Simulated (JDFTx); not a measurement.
```
CELL_PARAMETERS angstrom
3.17690 0.00000 0.00000
0.00000 3.17690 0.00000
0.00000 0.00000 3.17690
ATOMIC_POSITIONS crystal
Ag 0.00000 0.00000 0.00000
Zn 0.50000 0.50000 0.50000
```

Space group Pm-3m.

Theory: JDFTx, JDFTx Kohn-Sham DFT of a periodic cell, PBE, PseudoDojo-SR-PBE-0.5-standard.

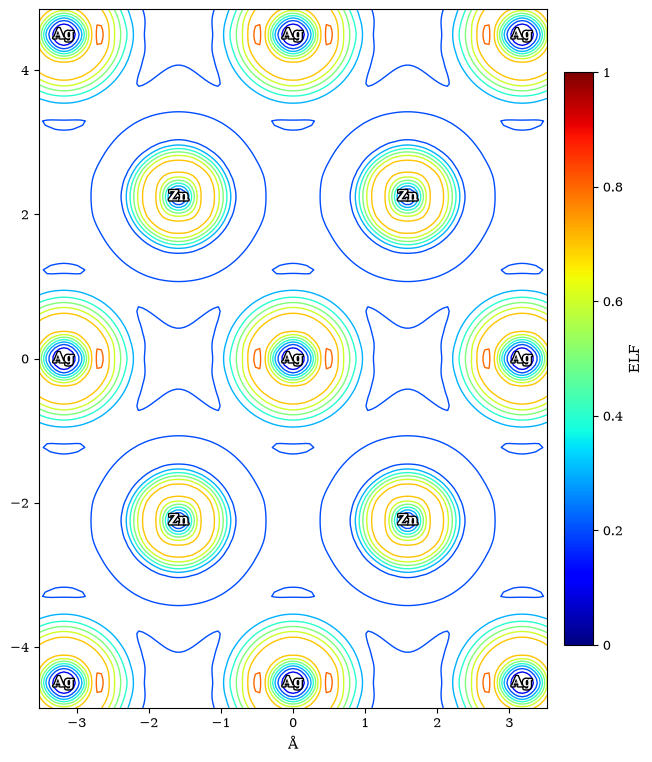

ZnAg. Electron localisation function on the (110) plane of the conventional cell.

What do the fields say about this system?

- The section cuts through Ag and Zn sites.
- Zn–Ag (2.75 Å): the ELF is about 0.20 at the midpoint; no localised pair shows between them.
- The features right at Ag and Zn lie inside the core regions, where the map follows smoothed inner orbitals and isn't to be read closely.

Time and hardware: the PBE equation of state behind this (2 atoms in its input) took 67 s (wall time) on one thread of Arm Neoverse V2. Launch command: `jdftx -c 1 -i ZnAg.in -o ZnAg.out`. The host was shared with other jobs.
